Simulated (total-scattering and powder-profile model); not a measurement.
# How small crystallites broaden the lines of LiBi₃Cl₂O₄

LiBi₃Cl₂O₄ in the orthorhombic space group Amm2, a = 5.514 Å, b = 5.514 Å and c = 12.346 Å (computed by DFT). The lines were simulated for Cu Kα₁ radiation with everything equal but the crystallites: large ones, ones of 100 nm and 8 nm, and ones with a microstrain of 0.2 %. The left panel shows the shape that the simulation gives one line, without its neighbours; the right one shows the widths of all lines.

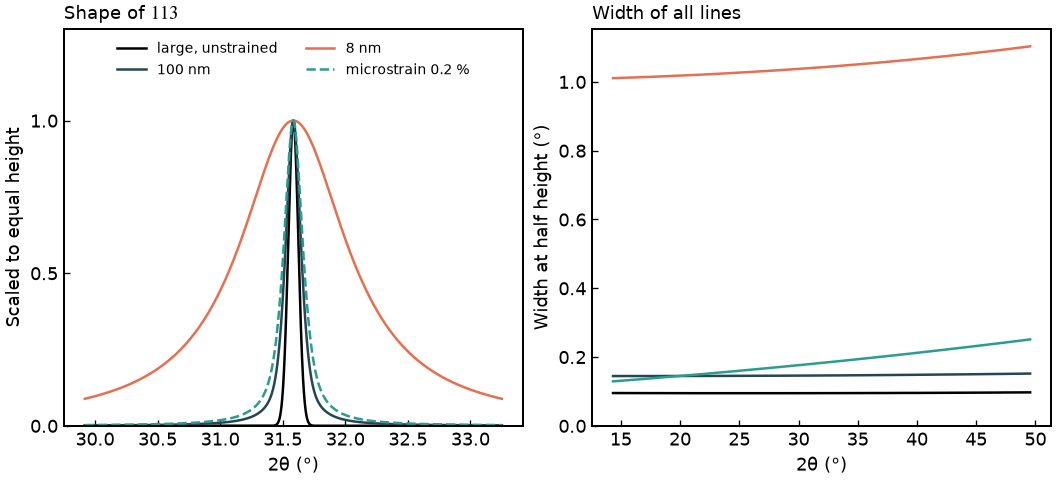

(113) at 31.6° is 0.095° wide for large, unstrained crystallites, which is the instrument's share, and 1.042° for crystallites of 8 nm. Scherrer's formula D = 0.9λ/(β cos θ), with the difference of 0.947° as β, gives 8.7 nm against the 8 nm put in; the two widths don't simply add, since the instrument's part is Gaussian and that of the size Lorentzian. Microstrain, a spread of the lattice constants, broadens lines by 4ε tan θ and so acts most at high angles (0.129° to 0.251° wide over this range at 0.2 %), while the size broadens them by 1/cos θ, nearly evenly at low angles. That difference tells the two apart. The run says nothing on whether this crystal structure is the stable one.
